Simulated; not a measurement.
# X-ray emission from the valence band of KB₃H₈

KB₃H₈ (space group Cmcm, No. 63), a = 7.426 Å, b = 8.081 Å and c = 8.196 Å. Computed with RPBE (a plane-wave cutoff of 420 eV and 6 × 6 × 4 k-points); the density of states was taken on 10 × 10 × 6 k-points. Each emission line was made from the density of states around the emitting atom, broadened by 0.8 eV (Gaussian, full width), by the core hole's lifetime and by 0.08 eV more for each eV of depth, for the lifetime of the hole that is left in the band, without transition matrix elements; energies count from the valence-band top, not from the core level.

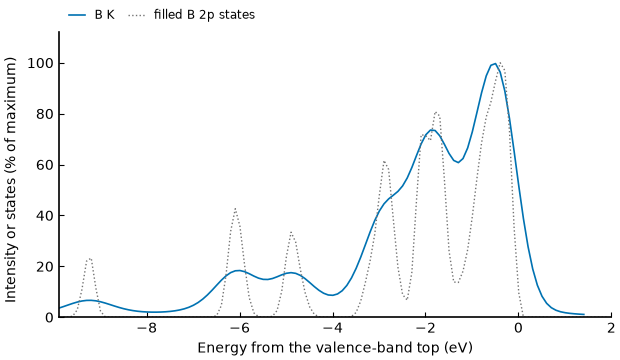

Maxima of at least 15 % of a line's height: B K at −6.0 eV (18 %), −4.9 eV (18 %), −1.9 eV (74 %) and −0.5 eV (100 %). Each line shows only some of the states around its own atom: B K the p states of B.

Cost of the run (SCF, bands and DOS, RPBE, KB3H8, 24 atoms, k-mesh 6×6×4, cutoff 420 eV, dense mesh 10×10×6): 97 s of wall time on 2 threads of Arm Neoverse V1, shared host.
